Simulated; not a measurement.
# Single-point calculation, with input and output: Hf$_{4}$B$_{4}$

Hf$_{4}$B$_{4}$, computed with RKS wB97M-V/def2-TZVP.

The geometry comes from this level: r2SCAN-D4/def2-SVP.

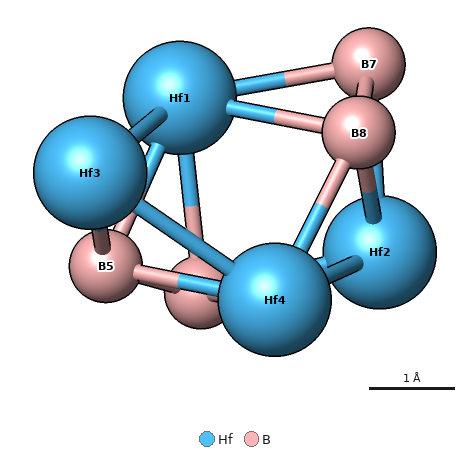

Fig. 1: The structure as given in the input (ball-and-stick view, seen at a tilt; atoms are numbered from 1 in the order of the input). Sticks mark near contacts.

Input
```yaml
crystal:
  periodic: [false, false, false]
  atoms:
    - {symbol: Hf, position_ang: [0.139674, -1.416640, -0.550795]}
    - {symbol: Hf, position_ang: [1.572939, 1.282168, -0.843476]}
    - {symbol: Hf, position_ang: [-2.081102, -1.096385, 1.420779]}
    - {symbol: Hf, position_ang: [-0.717443, 1.263116, 0.987177]}
    - {symbol: B, position_ang: [0.061094, -0.781091, 1.657971]}
    - {symbol: B, position_ang: [1.283467, -0.003962, 0.909932]}
    - {symbol: B, position_ang: [0.354987, 0.032401, -2.291198]}
    - {symbol: B, position_ang: [-0.613615, 0.720393, -1.290390]}
basis:
  gaussian: {orbitals: def2-TZVP, initial_orbitals: start.molden}
hamiltonian: {xc: {name: wB97M-V}}
scf: {omitted_lower_state_checks: [starts]}
output: {orbitals: {seedname: orbitals}}
```

Launch command:
```bash
dft run in.yaml --threads 4 --pin off --events-out ev --progress --plain --max-ram 4787MiB
```

Output
```
Functional definition: wB97M-V
  name "wB97M-V"
  cite "Mardirossian & Head-Gordon, J. Chem. Phys. 144, 214110 (2016) doi:10.1063/1.4952647"
  cite "Becke, J. Chem. Phys. 107, 8554 (1997) doi:10.1063/1.475007"
  cite "Vydrov & Van Voorhis, J. Chem. Phys. 133, 244103 (2010) doi:10.1063/1.3521275"
  # Of w^i u^j: cxij and so on, Table III.
  parameter omega = 0.3/bohr
  parameter cx = 0.15
  parameter cx01 = 1.007
  parameter cx10 = 0.259
  parameter css00 = 0.443
  parameter css04 = -1.437
  parameter css10 = -4.535
  parameter css20 = -3.390
  parameter css43 = 4.278
  parameter cos00 = 1.000
  parameter cos10 = 1.358
  parameter cos20 = 2.924
  parameter cos21 = -8.812
  parameter cos60 = -1.390
  parameter cos61 = 9.142
  parameter b = 6.0
  parameter c = 0.01
  gx(w, u) = 1 - cx + cx01*u + cx10*w
  gss(w, u) = css00 + css04*u^4 + css10*w + css20*w^2 + css43*w^4*u^3
  gos(w, u) = cos00 + cos10*w + (cos20 + cos21*u)*w^2 + (cos60 + cos61*u)*w^6
  exchange = spin_sum(e_x_unif_sr(omega)*gx(b97_w, b97_u_x)) + cx*exact_x_sr(omega) + exact_x_lr(omega)
  correlation = spin_sum(e_c_pw_mod_same_spin*gss(b97_w, b97_u_same))
      + integral(e_c_pw_mod_opposite_spin*gos(b97_w_opposite, b97_u_opposite)) + vv10(b, c)
these checks for a lower state are left out or cut short: starts
2108 factors; their error is unknown
504 factors; integrals over basis functions are off by at most 5.3e-6 eV
mean field evaluation 1: about -7913.3746 eV, gradient 8.9e0 eV
mean field evaluation 2: about -7913.6824 eV, gradient 6.0e-1 eV
mean field evaluation 4: about -7913.6987 eV, gradient 1.9e-1 eV
mean field evaluation 8: about -7913.6988 eV, gradient 2.3e-5 eV
mean field evaluation 16: about -7913.6988 eV, gradient 6.6e-5 eV
mean field -7913.69882423 eV, -290.8230676926 hartree, gradient 4.7e-5 eV, S^2 0.000000; 0 other end points of the search recorded, 0 dependent functions left out
reference -7913.69887382 eV, -290.8230695150 hartree; 34, 34 occupied and 250, 250 virtual orbitals, 2108 factors
Total energy: -7913.69887382 eV, -290.8230695150 hartree
Checks for a lower state left out: starts
```

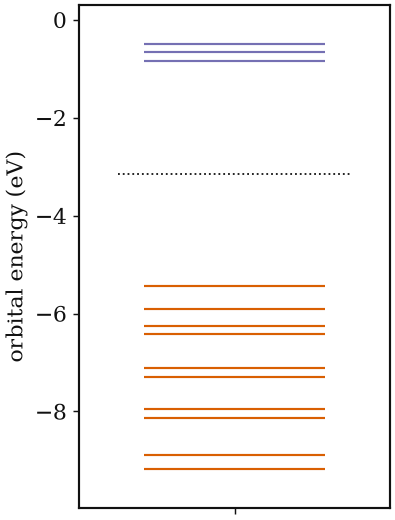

Fig. 2: Orbital energies near the frontier; the dotted line parts filled from empty levels, and levels within 0.02 eV of each other stand side by side. Highest filled −5.43 eV, lowest empty −0.84 eV, 4.59 eV apart.

Results in brief

| quantity | value |
| --- | --- |
| outcome | converged |
| total energy | −7913.6989 eV |
| SCF solution under orbital rotations | stable |
| HOMO | −5.43 eV |
| LUMO | −0.84 eV |
| hardware | 4 threads of Arm Neoverse V2, 23 GiB of memory available, shared host |
| wall time | 2.9 min (CPU time 12 min) |
| peak memory | 1.6 GiB |
